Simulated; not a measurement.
# Mg_Zn in ZnS (F-43m), charge +1, part 2 of 2

How does the lattice of ZnS (F-43m) respond to Mg_Zn at charge +1, and which states lie at the filling edge? The model is a cell of 54 host atoms with 1 Zn taken out and 1 Mg put in.

Plane-wave PAW DFT, r2SCAN; relaxation and single points of a defect supercell at fixed charge in a uniform background.

So far: The starting structure; Geometry, r2SCAN.

## (2) Geometry, r2SCAN (continued)

Level of this step: plane-wave PAW DFT, r2SCAN; relaxation of all atoms of a defect supercell at fixed charge in a uniform background; PAW set soft_1.

Relaxation path:

```
step  energy less that of the first step (eV)  largest force component (eV/Å)
   1                                   0.0000                          0.9343
   2                                  -0.5586                          0.4184
   3                                  -0.7110                          0.0327
   4                                  -0.7115                          0.0299
   5                                  -0.7080                          0.0359
   6                                  -0.7124                          0.0068
```

Relaxation step 5 was tried and not accepted.

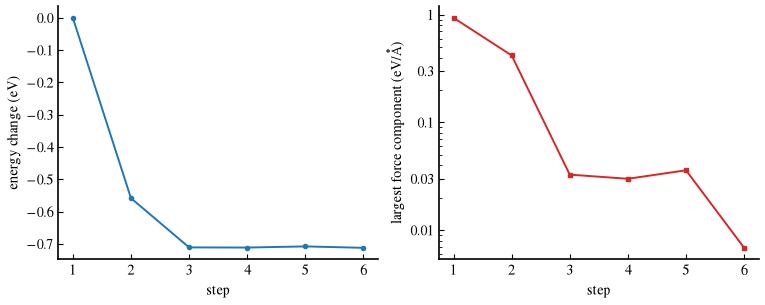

Energy and largest force along the relaxation.

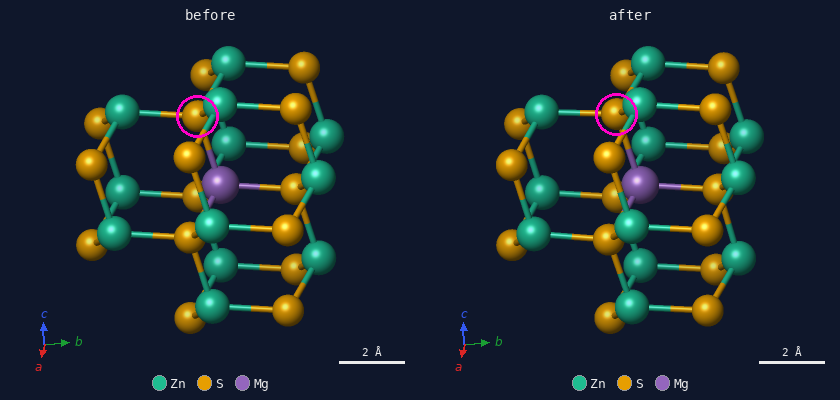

Before and after: the atoms that start within 5 Å of the centre. S24, which moves most, is ringed if it is among them.

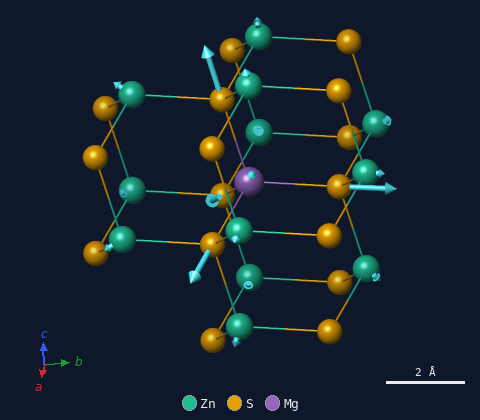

Displacements in the relaxation from the typed sites near the centre, exaggerated, the mean shift taken out; the longest in the cell stands for 0.09 Å.

The atoms that moved most (Å, from the sites as typed, ahead of the random displacement, the mean shift of all atoms taken out):

```
atom      dx      dy      dz  length
 S24   0.051   0.052  -0.049   0.088
 S28   0.050  -0.046   0.048   0.083
 S40  -0.045   0.048   0.048   0.082
 S22  -0.036  -0.037  -0.037   0.064
Zn37  -0.003   0.010  -0.017   0.020
Zn25   0.009  -0.003  -0.017   0.019
Zn35   0.008  -0.017  -0.002   0.019
 Zn9  -0.016  -0.002   0.008   0.018
```

The largest force component ends at 0.0068 eV/Å, within the tolerance of 0.02 eV/Å. The energy fell by 0.71 eV, counted from the randomly displaced start.

Neighbours of Mg47 at the end:

```
atom  distance (Å)
 S22         2.411
 S24         2.414
 S40         2.414
 S28         2.414
Zn43         3.814
Zn53         3.815
Zn11         3.816
Zn25         3.826
Zn37         3.827
Zn35         3.829
 Zn5         3.829
Zn51         3.831
 Zn9         3.833
Zn29         3.838
Zn41         3.838
Zn45         3.840
```

## (3) Single point

Defect states can disperse in a cell of this size, so the energy is taken again at a 2×2×2 shifted mesh, on the relaxed structure. This run also reports how far each state near the gap is spread, and the spin density at the nuclei.

The sampling is now a 2×2×2 shifted mesh.

Contents of qp1_M1.point/input.yaml:

```yaml
crystal:
  checkpoint: "../qp1_M1.relax_smeared.run"
  host: checkpoint
total_charge: 1
basis:
  ecutwfc: 500
  xc_grid: 2
hamiltonian:
  xc: r2scan
  pseudopotentials: { kind: paw, paw: { folder: soft_1 } }
kpoints:
  mp_grid: { grid: [2, 2, 2], shift: [0.5, 0.5, 0.5] }
magnetization:
  spin_polarized: true
  initial_magnetization: 1
  spin_locking: { lock_magnetization: hard }
scf:
  occupations: { method: fermi_dirac, width: 0.01 }
  max_iter: 80
output:
  forces: true
  eigenvalues: true
  charged_corrections:
    epsilon: 6.09
    static_epsilon: 9.21
    defect_position: [0.666667, 0.333333, 0.666667]
  eigenstates: { localisation: true }
  populations: true
  efg: {}
checkpoint:
  read: "../qp1_M1.relax_smeared.run"
  write: "../qp1_M1.point.run"
  compress: false
  write_wavefunctions: false
  write_every: 100000
```

Run with:

```
$ dft run input.yaml --threads 4 --pin off --max-ram 15073MiB --backend cpu --events-out ev --progress --plain --runs-dir out
```

Numbers of over 12 decimals in the logs are rounded to 6 here.

Log:

```text
[...]
crystal.checkpoint: the structure is that of <dir>, a `relax` run, at its step 6: its result, under r2scan at a charge of 1 e; 54 atoms read, 0 with a starting moment; crystal.structure_sha256 for this input is
[...]
Crystal: 54 atoms, lattice volume = 1057.178 Å³
Basis set: ecut = 500 eV, 26813 PW (Γ), exchange–correlation on 180×180×180 points (8 copies of the dense FFT grid, shifted against one another)
Bands: 296, of which v1, the nominal top of the filled ones, is band 242 counted from 1 (241 counted from 0)
Symmetry: 1 space group operations
[...]
k-points: 4 of 8 (time reversal used)
[...]
Stability of the state it starts from, as read at its close in the collinear treatment: not read, because the mixer in use, unlike msr1, does not test its closes by its own steps (another_mixer); its run was given moments
Starting moments: Σ|m| = 1 μB on 54 of 54 sites; this step starts from the density that it was given
[...]
SCF iter   1: F=—  HF=-112910.563344 eV  |F-HF|=—  |Δ(HF+E_count)|=         —  Δρ=1.03e-3 (↑1.02e-3 ↓1.03e-3)  dr2=5.67e-2  dr2_τ=6.35e-4  dr2_m=2.51e-5  M=1.000 μB ∫|m|=1.139 μB  β_m=1.20  ethr=1.14e-5  ⟨swp⟩=11.6  Hψ=19242  notcnv=0  defer=50
[...]
spin=Collinear: Resta preconditioning applied to the charge; magnetization (m = ρ↑ − ρ↓) channel mixes plain (no charge-response kernel on spin).
SCF iter   2: F=—  HF=-112910.556051 eV  |F-HF|=—  |Δ(HF+E_count)|=   7.29e-3  Δρ=7.41e-4 (↑7.41e-4 ↓7.40e-4)  dr2=2.91e-2  dr2_τ=4.21e-5  dr2_m=6.13e-7  M=1.000 μB ∫|m|=1.139 μB  β_m=1.20  ethr=1.14e-5  ⟨swp⟩=2.0  Hψ=2766  notcnv=0  defer=393  κ⁻¹=1.0e0(r=1)
[...]
SCF iter  10: F=-112910.552983 eV  HF=-112910.552983 eV  |F-HF|=2.21e-8  |Δ(HF+E_count)|=   3.51e-8  Δρ=8.45e-7 (↑8.45e-7 ↓7.97e-7)  dr2=1.85e-8  dr2_τ=1.49e-10  dr2_m=4.42e-10  M=1.000 μB ∫|m|=1.139 μB  ethr=2.07e-11  ⟨swp⟩=13.6  Hψ=14902  notcnv=0
SCF 1 converged in 10 iterations: F = -112910.552983 eV  dr2 = 1.85e-8
[...]
this state was not tested for a lower state beside it, because the mixer in use, unlike msr1, does not test its closes by its own steps (another_mixer; see scf.mixing.algorithm and scf.lower_state_search)
SCF converged after 10 iterations
Magnetization: 1.0000 μB (242.0000 up, 241.0000 down)
Absolute magnetization: 1.1448 μB (∫|ρ↑−ρ↓|, with the PAW one-centre terms)
[...]
Per-site moments (μB) at R_I (Å): [(0.00480376, 0.958452), (0.024341, 0.957654), (0.00483411, 0.958736), [... 51 left out ...]
Free energy (F): -112910.552983 eV
[...]
Internal energy: -112910.548208 eV  (E = F + TS)
E sigma→0 (E₀):  -112910.550595 eV
Entropy (-TS):   -0.004775 eV (-0.088 meV/atom)
Fermi energy:    5.382871 (↑ 7.092101, ↓ 5.320554) eV
[...]
--- Forces (eV/Å), atoms counted from 1 ---
  atom   1  Zn     0.02384317     0.02230111     0.02189382
  atom   2  S     -0.02488820    -0.01026221    -0.01720830
  [... 19 atoms left out ...]
  atom  22  S     -0.00965690    -0.00961797    -0.00536011
  [... 1 atom left out ...]
  atom  24  S     -0.01601422    -0.01738678    -0.00058841
  atom  25  Zn     0.01924636     0.01650389     0.01716423
  [... 2 atoms left out ...]
  atom  28  S     -0.01734737    -0.00447396    -0.01272102
  atom  29  Zn     0.02387888     0.02571250     0.01865241
  [... 5 atoms left out ...]
  atom  35  Zn     0.02187403     0.02187971     0.00901994
  [... 4 atoms left out ...]
  atom  40  S     -0.00776718    -0.01264082    -0.01269531
  [... 2 atoms left out ...]
  atom  43  Zn     0.02031168     0.02230899     0.01817625
  [... 3 atoms left out ...]
  atom  47  Mg    -0.01167504    -0.01286794    -0.00705500
  [... 5 atoms left out ...]
  atom  53  Zn     0.02239999     0.02298444     0.01790074
  [... 1 atom left out ...]
  max |Σ_I F_I| component: 1.80e-3 eV/Å
--- PAW observables at the nuclei: V_zz in 10²¹ V/m², potentials from the cell's mean, atoms counted from 1 ---
  [... 42 lines on atoms farther from the defect left out ...]
  atom  22  S  V_zz =    -4.870227   η = 0.0024   by run symmetry: allowed
            electrostatic potential = -1632.846039 V   contact ρ = 19865.222428 e/Å³   contact ρ_s (e/Å³): all electrons +0.046528, valence +0.039808
  [... 2 lines on atoms farther from the defect left out ...]
  atom  24  S  V_zz =    -4.275605   η = 0.1499   by run symmetry: allowed
[...]
atom  25  Zn V_zz =    -0.554297   η = 0.1518   by run symmetry: allowed
[...]
atom  28  S  V_zz =    -4.268169   η = 0.1485   by run symmetry: allowed
[...]
atom  29  Zn V_zz =    -0.660906   η = 0.9588   by run symmetry: allowed
[...]
atom  35  Zn V_zz =    -0.558350   η = 0.3421   by run symmetry: allowed
[...]
atom  40  S  V_zz =    -4.258417   η = 0.1490   by run symmetry: allowed
[...]
atom  43  Zn V_zz =    +0.592978   η = 0.8962   by run symmetry: allowed
[...]
atom  47  Mg V_zz =    -0.014453   η = 0.2762   by run symmetry: allowed
[...]
atom  53  Zn V_zz =    +0.608701   η = 0.8734   by run symmetry: allowed
[...]
--- Charged-cell corrections in eV (Makov–Payne, q = +1.000 e, ε = 6.090 of the electrons, 9.210 with the ions) ---
[...]
E_corr1          = +0.335193  (monopole, q²α_M/2εL)
  F Makov-Payne    = n/a  (the rows are of the electrons' constant alone; dft place-levels tells what screens the charge)
[...]
--- Band table (eV; the first three rows and the last of 8) ---
[...]
[... further k-points left out ...]
--- Löwdin populations: 54 sites ---
  site symbol       q [e]    m [muB]
     0     Zn     10.6702     0.0009
     1      S      7.1058     0.0377
  [... 19 atoms left out ...]
    21      S      7.1618     0.0316
  [... 1 atom left out ...]
    23      S      7.1629     0.0288
    24     Zn     10.6683     0.0009
  [... 2 atoms left out ...]
    27      S      7.1626     0.0288
    28     Zn     10.6685     0.0009
  [... 5 atoms left out ...]
    34     Zn     10.6683     0.0009
  [... 4 atoms left out ...]
    39      S      7.1626     0.0288
  [... 2 atoms left out ...]
    42     Zn     10.6688     0.0009
  [... 3 atoms left out ...]
    46     Mg      8.5560    -0.0011
  [... 5 atoms left out ...]
    52     Zn     10.6688     0.0009
  [... 1 atom left out ...]
  spilling = 0.010298 (of n_electrons = 483.000000)
```

Elapsed: 7.3 min, on 4 threads of Arm Neoverse V1, shared host; peak memory 8.1 GiB.

The column dr2 measures how far the density is from self-consistency, as an energy; F and HF (Harris–Foulkes) agree once it is small.

Under r2SCAN at a 2×2×2 shifted mesh the largest force component on this structure is 0.03 eV/Å.

States next to the filling edge at the first k-point, on the run's own zero (eigenstates.tsv). The participation number counts the atoms that a state is spread over, of 54; bands count from 0.

```
spin  band  energy (eV)  occupation  participation  largest share on  share
down   234        4.859        1.00           37.6               S48   0.06
down   235        4.860        1.00           37.5               S48   0.06
down   236        4.882        1.00           37.1                S6   0.04
down   237        4.988        1.00           45.8               S14   0.03
down   238        5.079        1.00           42.4               S44   0.03
down   239        5.081        1.00           42.4               S16   0.03
down   240        5.490        0.00           41.5                S8   0.03
down   241        5.492        0.00           41.5               S18   0.03
down   242        8.749        0.00           52.5               Zn3   0.02
down   243        9.473        0.00           49.8              Zn45   0.02
down   244        9.636        0.00           46.1              Zn21   0.04
  up   236        4.833        1.00           37.0                S6   0.04
  up   237        4.973        1.00           45.8               S14   0.03
  up   238        5.030        1.00           42.4               S44   0.03
  up   239        5.032        1.00           42.4               S16   0.03
  up   240        5.438        1.00           41.6                S8   0.03
  up   241        5.439        1.00           41.5               S18   0.03
  up   242        8.739        0.00           52.5               Zn3   0.02
  up   243        9.473        0.00           49.8              Zn45   0.02
  up   244        9.634        0.00           46.1              Zn21   0.04
  up   245        9.795        0.00           51.1              Zn13   0.03
  up   246        9.798        0.00           51.3              Zn19   0.03
```

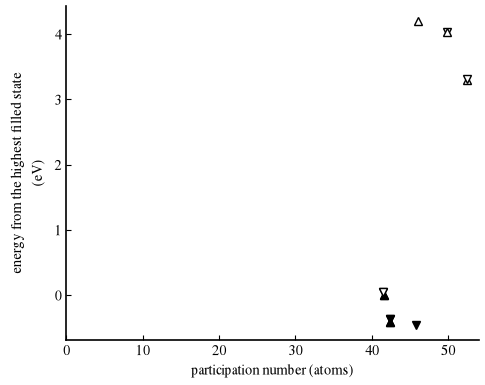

States next to the filling edge at the first k-point: energy against spread. Filled marks are occupied, open marks empty; triangles up and down are the spins.

Löwdin populations of the atoms near the centre, and their excess over far atoms of the same element, which can also hold differences between inequivalent host sites (the log counts sites from 0):

```
atom  distance from the centre (Å)  electrons  excess
Mg47                          0.01      8.556       -
 S22                          2.40      7.162   0.056
 S28                          2.42      7.163   0.057
 S24                          2.42      7.163   0.058
 S40                          2.42      7.163   0.057
Zn53                          3.82     10.669  -0.001
Zn43                          3.82     10.669  -0.001
Zn25                          3.83     10.668  -0.002
```

The atoms' spheres hold 0.77 of the 1 μB, none over 0.03 μB.

Isotropic hyperfine couplings from the contact spin densities (Fermi contact term with core polarisation, no dipolar part), the largest:

```
atom  isotope  distance from the centre (Å)  contact spin density (e/Å³)  A (MHz)
Zn19     67Zn                          5.39                       -0.160     -6.6
 Zn3     67Zn                          5.40                       -0.160     -6.6
Zn33     67Zn                          5.39                       -0.160     -6.6
 Zn1     67Zn                          5.39                       -0.159     -6.6
Zn31     67Zn                          5.38                       -0.159     -6.6
Zn15     67Zn                          5.39                       -0.159     -6.6
Zn21     67Zn                          6.60                       -0.156     -6.5
Zn23     67Zn                          6.60                       -0.156     -6.5
Zn39     67Zn                          6.60                       -0.155     -6.5
Zn27     67Zn                          6.59                       -0.155     -6.5
```

From the caveats of place-levels on the r2SCAN run of this state at a 2×2×2 shifted mesh, each cut to its opening words:

- charge +1 (1 μB): it parts from the run at its places by a charge that spreads by about 3.8 Å along one vector (1.6 Å or more is wide), by its potential at epsilon 6.09, taken [...]
- charge +1 (1 μB): a band-filling correction moves a carrier to the host's band edge, which changes its energy by -0.259 eV
- charge +1 (1 μB): its alignment with the host at atomic sites is doubtful: the mean over the far sites moves by +0.0568 eV from their farther parts to their nearer, more than [...]
- charge +1 (1 μB): its moments are held at its close (magnetization.spin_locking), by a field of 0.059 eV a Bohr magneton, and its energy and levels are of the state that this [...]
- charge +1 (1 μB): flagged: stability check not made

## (4) Results

* charge: +1
* total moment: 1.00 μB, locked in the input
* energy gained in the first finished relaxation of this state as set up: 0.71 eV, from the randomly displaced start
* largest displacement from the ideal sites: 0.09 Å
* neighbours of Mg47: S 2.41, S 2.41, S 2.41, S 2.41, Zn 3.81, Zn 3.82, Zn 3.82, Zn 3.83, Zn 3.83, Zn 3.83, Zn 3.83, Zn 3.83, Zn 3.83, Zn 3.84 Å
* move of Mg47 off its site: 0.01 Å
* states at the filling edge: filled in part

What this shows: At charge +1 the cell relaxes by 0.71 eV from its start (a figure that depends in part on that start) in its first finished relaxation; after the last one (r2SCAN) atoms stand up to 0.09 Å from the ideal sites. place-levels (r2SCAN) holds charge +1 at 1 μB, and puts (+1/0) at 0.00 eV (with band filling) above the valence top, with a gap of 2.70 eV. The energy fell by 0.712 eV from the randomly displaced start; against the sites as typed, S24 ends farthest off, by 0.09 Å, once the mean shift is taken out. Against a neutral run at the same places, place-levels reads the difference in charge as wide (3.79 Å where it is widest against the cell, wide from 1.62 Å); the carrier so read can be that of either run. Under r2SCAN at a 2×2×2 shifted mesh, some levels at the filling edge are filled in part, under a smearing of 0.01 eV. Under r2SCAN at a 2×2×2 shifted mesh, the place-levels run that reads this state adds a band-filling term of -0.26 eV, which it does where it finds carriers beyond a band edge of the host. Under r2SCAN the spin or a carrier reads as spread out; as far as it is, those hyperfine couplings shrink as the cell grows and aren't those of a centre alone. Fixed occupations did not converge here, and a width of 0.01 eV did. Limits: r2SCAN makes the gap too small and tends to spread out bound carriers.

[Logs are printed without paths, hosts, clocks, repeated set-up lines and the standing remarks that a program may print on its own settings, such as how far it seeks lower states.]

[Hosts, paths, dates, database ids (printed as entryN), source tags and the programs' standing remarks are cut or masked in the printed files.]

[A defect's name tells the site on which it was built; relaxed atoms can leave that site.]

[For some hosts the program warned that the k-mesh of the response run may be too coarse for force constants and the static dielectric constant; such warnings are not shown here.]
